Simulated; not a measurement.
**C$_{15}$H$_{17}$B$_{3}$: molecular dynamics**

The run: molecular dynamics of C$_{15}$H$_{17}$B$_{3}$, SMILES CB1C=CC=C1C1=CC=C(C2=CC=CB2C)B1C. Method and program: RKS BLYP/def2-SVP.

The geometry comes from this level: PBE-D4/def2-SVP.

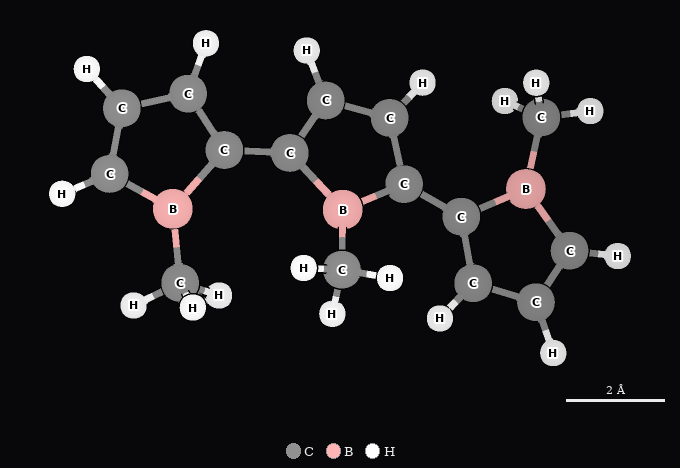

**Figure 1.** The structure as given in the input (ball-and-stick view, seen at a tilt). Bond lengths as drawn: B–C 1.56 to 1.63 Å, C–C 1.38 to 1.47 Å and C–H 1.10 to 1.12 Å.

## Input file
```yaml
crystal:
  periodic: [false, false, false]
  atoms:
    - {symbol: C, position_ang: [3.280251, 0.718963, -2.021291]}
    - {symbol: B, position_ang: [3.661568, 0.045392, -0.661542]}
    - {symbol: C, position_ang: [5.110437, -0.317006, -0.178954]}
    - {symbol: C, position_ang: [4.950620, -1.100774, 0.940774]}
    - {symbol: C, position_ang: [3.546916, -1.261466, 1.331455]}
    - {symbol: C, position_ang: [2.683410, -0.566688, 0.485040]}
    - {symbol: C, position_ang: [1.259378, -0.538173, 0.569942]}
    - {symbol: C, position_ang: [0.463900, -1.376465, 1.377843]}
    - {symbol: C, position_ang: [-0.942873, -1.156637, 1.230089]}
    - {symbol: C, position_ang: [-1.241818, -0.125179, 0.318332]}
    - {symbol: C, position_ang: [-2.535617, 0.253382, -0.106706]}
    - {symbol: C, position_ang: [-2.806444, 1.236841, -1.067061]}
    - {symbol: C, position_ang: [-4.237861, 1.376967, -1.306410]}
    - {symbol: C, position_ang: [-5.001104, 0.518266, -0.539500]}
    - {symbol: B, position_ang: [-4.004008, -0.310040, 0.333716]}
    - {symbol: C, position_ang: [-4.347700, -1.420033, 1.388558]}
    - {symbol: B, position_ang: [0.201049, 0.495824, -0.024919]}
    - {symbol: C, position_ang: [0.481928, 1.947839, -0.537255]}
    - {symbol: H, position_ang: [2.249725, 0.525083, -2.375472]}
    - {symbol: H, position_ang: [3.362767, 1.822149, -1.865867]}
    - {symbol: H, position_ang: [4.003023, 0.482556, -2.829417]}
    - {symbol: H, position_ang: [6.092440, -0.102075, -0.625011]}
    - {symbol: H, position_ang: [5.765634, -1.579522, 1.512331]}
    - {symbol: H, position_ang: [3.249312, -1.847726, 2.216914]}
    - {symbol: H, position_ang: [0.862851, -2.158319, 2.046500]}
    - {symbol: H, position_ang: [-1.689662, -1.763662, 1.763624]}
    - {symbol: H, position_ang: [-2.055489, 1.836602, -1.602225]}
    - {symbol: H, position_ang: [-4.634353, 2.105660, -2.035548]}
    - {symbol: H, position_ang: [-6.099554, 0.487997, -0.590904]}
    - {symbol: H, position_ang: [-3.915785, -2.395319, 1.066315]}
    - {symbol: H, position_ang: [-5.434092, -1.567589, 1.547716]}
    - {symbol: H, position_ang: [-3.875583, -1.204471, 2.372347]}
    - {symbol: H, position_ang: [-0.263711, 2.675891, -0.157415]}
    - {symbol: H, position_ang: [0.357042, 1.942208, -1.646387]}
    - {symbol: H, position_ang: [1.503415, 2.319524, -0.329583]}
basis:
  gaussian: {orbitals: def2-SVP}
hamiltonian: {xc: {name: BLYP}}
md: {timestep: 1 fs, n_steps: 15, ensemble: nve, temperature: 500, initial_velocities: maxwell_boltzmann, seed: 447}
scf: {omitted_lower_state_checks: [starts]}
```

Launch command:
```bash
dft run in.yaml --threads 2 --pin off --events-out ev --progress --plain --max-ram 32768MiB --backend cuda --devices 0, --max-vram 18GiB
```

## Output
```
Functional definition: BLYP
  name "BLYP"
  cite "Becke, Phys. Rev. A 38, 3098 (1988) doi:10.1103/PhysRevA.38.3098"
  cite "Lee, Yang & Parr, Phys. Rev. B 37, 785 (1988) doi:10.1103/PhysRevB.37.785"
  parameter beta = 0.0042
  parameter a = 0.04918
  parameter b = 0.132
  parameter c = 0.2533
  parameter d = 0.349
  exchange = b88_x(beta = beta)
  correlation = lyp_c(a = a, b = b, c = c, d = d)
these checks for a lower state are left out or cut short: starts
3818 factors; their error is unknown
mean field evaluation 1: about -17797.6188 eV, gradient 1.2e2 eV
mean field evaluation 2: about -17751.0779 eV, gradient 1.7e2 eV
mean field evaluation 4: about -17829.9559 eV, gradient 3.8e1 eV
mean field evaluation 8: about -17836.1958 eV, gradient 8.2e0 eV
mean field evaluation 16: about -17836.4487 eV, gradient 4.5e-2 eV
mean field evaluation 32: about -17836.2544 eV, gradient 8.6e-6 eV
mean field -17836.25443931 eV, -655.4702607973 hartree, gradient 8.6e-6 eV, S^2 0.000000; 0 other end points of the search recorded, 0 dependent functions left out
the calculation of the forces begins
reference -17836.25501451 eV, -655.4702819353 hartree; 61, 61 occupied and 276, 276 virtual orbitals, 3818 factors
md step     0: t =     0.00 fs  T =   500.0 K  F+E_penalty+E_count = -17836.25443931 eV  E_kin = 2.132790 eV  conserved = -17834.12164933 eV  (46 SCF iters)
these checks for a lower state are left out or cut short: starts, cluster_reference, orbital_swaps, neighbouring_geometries, increment
3818 factors; their error is unknown
mean field -17836.05218237 eV, -655.4628279919 hartree, gradient 1.8e-5 eV, S^2 0.000000; 0 other end points of the search recorded, 0 dependent functions left out
[... from here on the field's lines of each further geometry are left out, up to the last ...]
md step     1: t =     1.00 fs  T =   455.8 K  F+E_penalty+E_count = -17836.05218237 eV  E_kin = 1.944041 eV  conserved = -17834.10814097 eV  (41 SCF iters)
md step     2: t =     2.00 fs  T =   366.2 K  F+E_penalty+E_count = -17835.64765032 eV  E_kin = 1.561882 eV  conserved = -17834.08576808 eV  (41 SCF iters)
md step     3: t =     3.00 fs  T =   302.6 K  F+E_penalty+E_count = -17835.37009924 eV  E_kin = 1.290699 eV  conserved = -17834.07940038 eV  (41 SCF iters)
md step     4: t =     4.00 fs  T =   288.5 K  F+E_penalty+E_count = -17835.32113785 eV  E_kin = 1.230547 eV  conserved = -17834.09059048 eV  (41 SCF iters)
md step     5: t =     5.00 fs  T =   290.2 K  F+E_penalty+E_count = -17835.33986795 eV  E_kin = 1.237668 eV  conserved = -17834.10219982 eV  (42 SCF iters)
md step     6: t =     6.00 fs  T =   266.5 K  F+E_penalty+E_count = -17835.24271719 eV  E_kin = 1.136611 eV  conserved = -17834.10610581 eV  (41 SCF iters)
md step     7: t =     7.00 fs  T =   206.6 K  F+E_penalty+E_count = -17834.97792869 eV  E_kin = 0.881286 eV  conserved = -17834.09664221 eV  (42 SCF iters)
md step     8: t =     8.00 fs  T =   150.4 K  F+E_penalty+E_count = -17834.71597018 eV  E_kin = 0.641374 eV  conserved = -17834.07459645 eV  (42 SCF iters)
md step     9: t =     9.00 fs  T =   164.5 K  F+E_penalty+E_count = -17834.77673665 eV  E_kin = 0.701634 eV  conserved = -17834.07510242 eV  (42 SCF iters)
md step    10: t =    10.00 fs  T =   242.8 K  F+E_penalty+E_count = -17835.14060331 eV  E_kin = 1.035723 eV  conserved = -17834.10488018 eV  (42 SCF iters)
md step    11: t =    11.00 fs  T =   297.9 K  F+E_penalty+E_count = -17835.38739921 eV  E_kin = 1.270782 eV  conserved = -17834.11661706 eV  (41 SCF iters)
md step    12: t =    12.00 fs  T =   285.4 K  F+E_penalty+E_count = -17835.32027335 eV  E_kin = 1.217251 eV  conserved = -17834.10302214 eV  (41 SCF iters)
md step    13: t =    13.00 fs  T =   244.1 K  F+E_penalty+E_count = -17835.12551274 eV  E_kin = 1.041324 eV  conserved = -17834.08418824 eV  (41 SCF iters)
md step    14: t =    14.00 fs  T =   233.7 K  F+E_penalty+E_count = -17835.07785444 eV  E_kin = 0.996727 eV  conserved = -17834.08112706 eV  (41 SCF iters)
the calculation of the forces begins
reference -17835.22881408 eV, -655.4325697653 hartree; 61, 61 occupied and 276, 276 virtual orbitals, 3818 factors
these checks for a lower state are left out or cut short: starts
3818 factors; their error is unknown
mean field -17835.22823638 eV, -655.4325485351 hartree, gradient 2.6e-5 eV, S^2 0.000000; 0 other end points of the search recorded, 0 dependent functions left out
the calculation of the forces begins
reference -17835.22881408 eV, -655.4325697653 hartree; 61, 61 occupied and 276, 276 virtual orbitals, 3818 factors
md step    15: t =    15.00 fs  T =   266.2 K  F+E_penalty+E_count = -17835.22823638 eV  E_kin = 1.135306 eV  conserved = -17834.09293018 eV  (18 SCF iters)
```

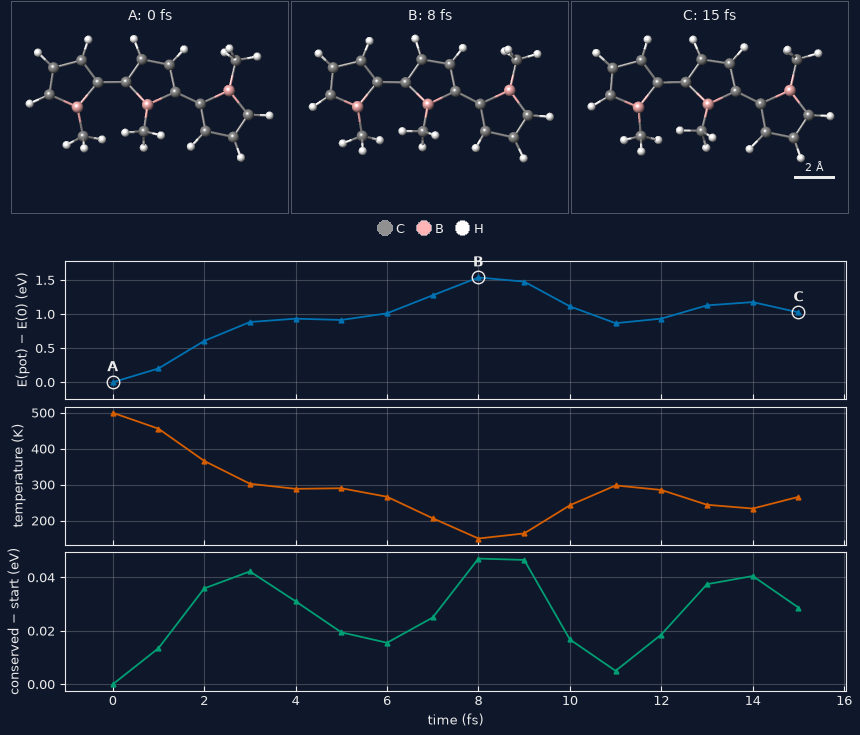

**Figure 2.** Frames of the molecular dynamics (ball-and-stick, seen on its broad side) above the curves, on which the letters mark them. The trajectory kept here has 16 frames over 15 fs. The temperature starts at 500 K, ranges from 150 to 500 K and averages 236 K over the second half. The potential energy ends 1.026 eV above its first value. The conserved quantity stays within 0.047 eV. After an unweighted best fit of the last frame on the first, the root-mean-square displacement is 0.16 Å, and H33 has moved furthest (0.47 Å).

```
Total energy: -17835.22881408 eV, -655.4325697653 hartree
Atom 0 at     3.386424     0.702832    -2.028464 Å, force    -2.146647     0.350390    -0.571966 eV/Å
Atom 1 at     3.619790     0.130007    -0.604198 Å, force     0.611941    -0.452015    -0.394652 eV/Å
Atom 2 at     5.073830    -0.207667    -0.134904 Å, force     0.912709    -0.013890    -0.185811 eV/Å
Atom 3 at     4.981252    -1.121603     0.892761 Å, force     0.178220     0.508509     1.092146 eV/Å
Atom 4 at     3.562110    -1.232930     1.351500 Å, force     0.122709    -0.495927    -0.813012 eV/Å
Atom 5 at     2.678919    -0.598308     0.437440 Å, force    -0.131569    -0.170249     1.240448 eV/Å
Atom 6 at     1.255420    -0.601652     0.501555 Å, force    -0.678178     0.841328     0.245524 eV/Å
Atom 7 at     0.459004    -1.402020     1.344794 Å, force     0.076917    -0.864733     0.292784 eV/Å
Atom 8 at    -0.951896    -1.185533     1.290244 Å, force    -0.327034     0.224434    -0.200249 eV/Å
Atom 9 at    -1.265016    -0.145375     0.358366 Å, force    -0.214154     0.714261     0.227301 eV/Å
Atom 10 at    -2.546773     0.284140    -0.067478 Å, force    -0.750750    -0.466684    -1.472322 eV/Å
Atom 11 at    -2.839179     1.217679    -1.148452 Å, force     2.559167     1.061736     0.547734 eV/Å
Atom 12 at    -4.267356     1.404077    -1.329167 Å, force     0.727485    -0.562721     0.384381 eV/Å
Atom 13 at    -5.019508     0.570640    -0.515288 Å, force    -0.275514    -0.201483    -0.056720 eV/Å
Atom 14 at    -4.062764    -0.363024     0.296319 Å, force     0.190296     0.784710     0.696600 eV/Å
Atom 15 at    -4.401001    -1.452153     1.423894 Å, force     0.361399     1.228972     0.776325 eV/Å
Atom 16 at     0.170474     0.502321     0.015577 Å, force     0.283539    -0.245660    -0.415150 eV/Å
Atom 17 at     0.591209     1.921581    -0.544077 Å, force     0.393819     0.365121     0.346519 eV/Å
Atom 18 at     2.402224     0.387838    -2.536497 Å, force     0.704111     0.626971     0.735523 eV/Å
Atom 19 at     3.483138     1.824600    -2.078598 Å, force    -0.019872    -0.463948    -0.056684 eV/Å
Atom 20 at     4.124074     0.280907    -2.686337 Å, force     1.176732    -0.229960    -0.708464 eV/Å
Atom 21 at     6.013652     0.100320    -0.643647 Å, force    -0.177464    -0.233911     0.323455 eV/Å
Atom 22 at     5.842427    -1.603290     1.466750 Å, force    -0.848353     0.327301    -0.696915 eV/Å
Atom 23 at     3.289205    -1.809757     2.257195 Å, force    -0.046790     0.121651    -0.210011 eV/Å
Atom 24 at     0.886291    -2.208093     1.957939 Å, force    -0.007054    -0.082451     0.210086 eV/Å
Atom 25 at    -1.689677    -1.775191     1.893463 Å, force     0.492194     0.323340    -0.435800 eV/Å
Atom 26 at    -1.995146     1.925088    -1.687577 Å, force    -2.067691    -1.763786     1.116210 eV/Å
Atom 27 at    -4.632515     2.136600    -2.036965 Å, force    -0.415531     0.449995    -0.393287 eV/Å
Atom 28 at    -6.110263     0.653500    -0.483880 Å, force    -0.237617    -0.145729    -0.058374 eV/Å
Atom 29 at    -4.040149    -2.439849     1.145390 Å, force     0.400792    -0.729899    -0.139064 eV/Å
Atom 30 at    -5.466060    -1.590510     1.750964 Å, force     0.352333     0.311196    -0.284521 eV/Å
Atom 31 at    -3.774965    -1.128479     2.347819 Å, force    -0.797306    -0.511455    -0.904440 eV/Å
Atom 32 at     0.191563     2.893356    -0.131258 Å, force    -0.004411    -0.732417     0.232251 eV/Å
Atom 33 at     0.239397     1.986097    -1.599329 Å, force     0.287191    -0.188142    -0.167835 eV/Å
Atom 34 at     1.715511     1.967455    -0.494534 Å, force    -0.685619     0.315144    -0.302011 eV/Å
Dipole moment:     0.091984     0.014541     0.036281 e Å
Checks for a lower state left out: starts
```

## Trajectory as extended XYZ (Å, eV, eV/Å), 3 of the 16 frames kept, from step=0 to step=15
```
35
Properties=species:S:1:pos:R:3:forces:R:3 step=0 time_fs=0.0 energy=-17836.25444 temperature=500.0
C     3.2803    0.7190   -2.0213   -0.0006   0.0711  -0.0787
B     3.6616    0.0454   -0.6615    0.0382   0.0082  -0.0443
C     5.1104   -0.3170   -0.1790    0.1224   0.0393  -0.0671
C     4.9506   -1.1008    0.9408    0.2476  -0.0840   0.0988
C     3.5469   -1.2615    1.3315   -0.0732  -0.1236   0.2049
C     2.6834   -0.5667    0.4850    0.0415   0.0010  -0.0331
C     1.2594   -0.5382    0.5699   -0.0450   0.0471  -0.0230
C     0.4639   -1.3765    1.3778    0.0761  -0.1971   0.1647
C    -0.9429   -1.1566    1.2301   -0.1492  -0.1706   0.1384
C    -1.2418   -0.1252    0.3183    0.0154   0.0368  -0.0262
C    -2.5356    0.2534   -0.1067   -0.0185  -0.0223   0.0282
C    -2.8064    1.2368   -1.0671    0.1405   0.1419  -0.1383
C    -4.2379    1.3770   -1.3064   -0.1425   0.1626  -0.1634
C    -5.0011    0.5183   -0.5395   -0.1435  -0.0443   0.0379
B    -4.0040   -0.3100    0.3337   -0.0850  -0.0237   0.0028
C    -4.3477   -1.4200    1.3886   -0.0225  -0.0785   0.0620
B     0.2010    0.4958   -0.0249    0.0313   0.0236   0.0015
C     0.4819    1.9478   -0.5373    0.0122   0.1086  -0.0593
H     2.2497    0.5251   -2.3755    0.0231   0.0013  -0.0343
H     3.3628    1.8221   -1.8659    0.0002   0.0130  -0.0350
H     4.0030    0.4826   -2.8294   -0.0087  -0.0053  -0.0261
H     6.0924   -0.1021   -0.6250   -0.0179  -0.0001   0.0043
H     5.7656   -1.5795    1.5123   -0.0190   0.0156  -0.0162
H     3.2493   -1.8477    2.2169    0.0232   0.0222  -0.0351
H     0.8629   -2.1583    2.0465   -0.0267   0.0197  -0.0197
H    -1.6897   -1.7637    1.7636    0.0547   0.0266  -0.0208
H    -2.0555    1.8366   -1.6022   -0.0549  -0.0223   0.0152
H    -4.6344    2.1057   -2.0355    0.0129  -0.0172   0.0164
H    -6.0996    0.4880   -0.5909    0.0188   0.0021   0.0008
H    -3.9158   -2.3953    1.0663   -0.0235  -0.0110   0.0172
H    -5.4341   -1.5676    1.5477   -0.0075  -0.0108   0.0126
H    -3.8756   -1.2045    2.3723   -0.0241  -0.0146   0.0158
H    -0.2637    2.6759   -0.1574    0.0277   0.0221  -0.0035
H     0.3570    1.9422   -1.6464    0.0087   0.0396   0.0040
H     1.5034    2.3195   -0.3296   -0.0322   0.0230  -0.0017
35
Properties=species:S:1:pos:R:3:forces:R:3 step=8 time_fs=8.0 energy=-17834.71597 temperature=150.4
C     3.3241    0.7011   -2.0189    2.9133   0.1337  -0.5473
B     3.6631    0.0864   -0.6032   -1.2295   0.2344  -1.3394
C     5.0617   -0.2520   -0.1502    1.0609  -0.5827   0.1004
C     4.9600   -1.1409    0.9052   -0.6126   2.0267  -0.3350
C     3.5716   -1.2164    1.3307   -0.7850  -1.4622   0.5246
C     2.6992   -0.6040    0.4694   -0.9763   1.1260  -0.6598
C     1.2666   -0.5647    0.5087   -0.4295  -0.4639   1.3100
C     0.4650   -1.3776    1.3684   -0.2066  -0.7591  -0.3476
C    -0.9642   -1.1707    1.2591    1.5926   0.4736  -0.3682
C    -1.2517   -0.1619    0.3414   -0.1100   1.3263  -0.1000
C    -2.5214    0.3001   -0.0767   -1.0707  -1.4559  -0.5064
C    -2.8112    1.1966   -1.1080   -2.4247  -0.5533   1.4323
C    -4.2570    1.4040   -1.3109   -0.3675   0.1995  -1.3683
C    -4.9786    0.5592   -0.5397   -2.1883  -0.7438   0.7862
B    -4.0476   -0.3635    0.3041    0.5943   1.1153   0.4057
C    -4.3874   -1.4300    1.4157    0.6447  -1.2566  -1.7310
B     0.1788    0.5001    0.0078    0.2566  -0.0284  -0.5135
C     0.5265    1.9501   -0.5441    0.3171  -1.3143  -0.3618
H     2.3593    0.5310   -2.4238   -1.4292  -0.6746  -0.7414
H     3.4118    1.8024   -2.0636    0.1456   0.4191   0.3828
H     4.1933    0.4217   -2.7816   -1.5632   0.1199   1.0233
H     5.9339    0.0422   -0.7138    0.9796  -0.0069   0.0667
H     5.7422   -1.4844    1.5339    1.2734  -0.9413   0.5493
H     3.1840   -1.8052    2.1658    0.3340  -0.2064   0.4898
H     0.7735   -2.2567    1.9818    0.4010   0.5135  -0.0719
H    -1.6177   -1.7652    1.8551   -0.9996  -0.5909   0.4684
H    -2.3038    1.9100   -1.6191    3.0696   2.0030  -1.6958
H    -4.7881    2.0797   -2.1001    1.2778  -0.6308   1.1936
H    -6.0903    0.6491   -0.5317    0.3528  -0.3428  -0.0044
H    -3.9159   -2.4389    1.1095   -0.6372   0.8021   0.1776
H    -5.4297   -1.5950    1.6972   -0.4968  -0.0301  -0.0944
H    -3.8229   -1.2035    2.2935    0.6932   0.4578   1.3520
H     0.0494    2.8031   -0.0499   -0.5193   0.2853  -0.2925
H     0.4121    1.8746   -1.6680   -0.5426   0.4410   0.5201
H     1.6042    2.0633   -0.4624    0.6820   0.3667   0.2960
35
Properties=species:S:1:pos:R:3:forces:R:3 step=15 time_fs=15.0 energy=-17835.22824 temperature=266.2
C     3.3864    0.7028   -2.0285   -2.1466   0.3504  -0.5720
B     3.6198    0.1300   -0.6042    0.6119  -0.4520  -0.3947
C     5.0738   -0.2077   -0.1349    0.9127  -0.0139  -0.1858
C     4.9813   -1.1216    0.8928    0.1782   0.5085   1.0921
C     3.5621   -1.2329    1.3515    0.1227  -0.4959  -0.8130
C     2.6789   -0.5983    0.4374   -0.1316  -0.1702   1.2404
C     1.2554   -0.6017    0.5016   -0.6782   0.8413   0.2455
C     0.4590   -1.4020    1.3448    0.0769  -0.8647   0.2928
C    -0.9519   -1.1855    1.2902   -0.3270   0.2244  -0.2002
C    -1.2650   -0.1454    0.3584   -0.2142   0.7143   0.2273
C    -2.5468    0.2841   -0.0675   -0.7508  -0.4667  -1.4723
C    -2.8392    1.2177   -1.1485    2.5592   1.0617   0.5477
C    -4.2674    1.4041   -1.3292    0.7275  -0.5627   0.3844
C    -5.0195    0.5706   -0.5153   -0.2755  -0.2015  -0.0567
B    -4.0628   -0.3630    0.2963    0.1903   0.7847   0.6966
C    -4.4010   -1.4522    1.4239    0.3614   1.2290   0.7763
B     0.1705    0.5023    0.0156    0.2835  -0.2457  -0.4152
C     0.5912    1.9216   -0.5441    0.3938   0.3651   0.3465
H     2.4022    0.3878   -2.5365    0.7041   0.6270   0.7355
H     3.4831    1.8246   -2.0786   -0.0199  -0.4639  -0.0567
H     4.1241    0.2809   -2.6863    1.1767  -0.2300  -0.7085
H     6.0137    0.1003   -0.6436   -0.1775  -0.2339   0.3235
H     5.8424   -1.6033    1.4667   -0.8484   0.3273  -0.6969
H     3.2892   -1.8098    2.2572   -0.0468   0.1217  -0.2100
H     0.8863   -2.2081    1.9579   -0.0071  -0.0825   0.2101
H    -1.6897   -1.7752    1.8935    0.4922   0.3233  -0.4358
H    -1.9951    1.9251   -1.6876   -2.0677  -1.7638   1.1162
H    -4.6325    2.1366   -2.0370   -0.4155   0.4500  -0.3933
H    -6.1103    0.6535   -0.4839   -0.2376  -0.1457  -0.0584
H    -4.0401   -2.4398    1.1454    0.4008  -0.7299  -0.1391
H    -5.4661   -1.5905    1.7510    0.3523   0.3112  -0.2845
H    -3.7750   -1.1285    2.3478   -0.7973  -0.5115  -0.9044
H     0.1916    2.8934   -0.1313   -0.0044  -0.7324   0.2323
H     0.2394    1.9861   -1.5993    0.2872  -0.1881  -0.1678
H     1.7155    1.9675   -0.4945   -0.6856   0.3151  -0.3020
```

## Results in brief

- outcome: finished
- mean temperature over the second half: 236 K
- trajectory: 15 steps, 15 fs
- ensemble: nve
- temperature in the input: 500 K
- time step: 1 fs
- potential energy (last step): −17835.2288 eV
- SCF solution under orbital rotations (last step): stable
- largest force (length of the vector) (last step): 2.938 eV/Å
- dipole moment (last step): 0.48 D
- hardware: 2 CPU threads, shared host
- wall time: 63 s (CPU time 67 s)
- peak memory: 1 GiB

## Notes

So short a trajectory is not equilibrated.

Hardware used: one NVIDIA H100 GPU, with 2 threads of AMD EPYC 7R13. The machine and GPU were shared with other jobs. The program was a development build.
